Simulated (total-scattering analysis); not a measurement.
# Chemical order in liquid Fe₄₈Si₅₂

The sample is liquid Fe₄₈Si₅₂ at 2030 K, 400 atoms in a periodic box. The method: classical molecular dynamics, MEAM Al-Si-Mg-Cu-Fe potential (Jelinek et al., Phys. Rev. B 85, 245102 (2012)). The density is 4.23 g/cm³. All curves are averages over 8.0 ps. How it was made: 400 atoms placed at random at 4.36 g/cm³, melted at 2440 K for 8 ps, cooled at 200 K/ps. Whether it lies above its melting point isn't tested.

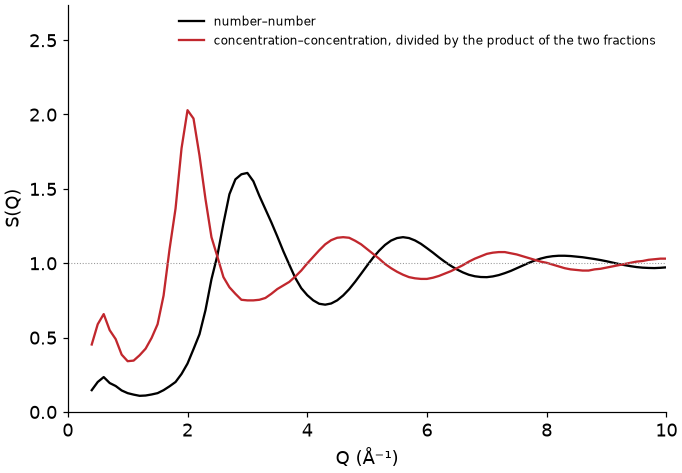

The number–number function only asks where atoms sit, not which kind they are. It is highest at 2.96 Å⁻¹. The concentration function asks how Fe and Si are spread over those places. Its peak of 2.0 at 2.03 Å⁻¹ means that they alternate, in waves of 2π/2.03 = 3.1 Å (like atoms, both kinds taken together, are mostly 2.6 Å apart). In a random mix it would be 1 at every Q.

Unless a measurement is named, the values are calculated.

Measured cost: 2 min on 1 thread of Intel Xeon Platinum 8375C at 2.90GHz (Ice Lake), shared host (LAMMPS, dynamics of 29938 steps in all, Fe19Si21, 400 atoms).
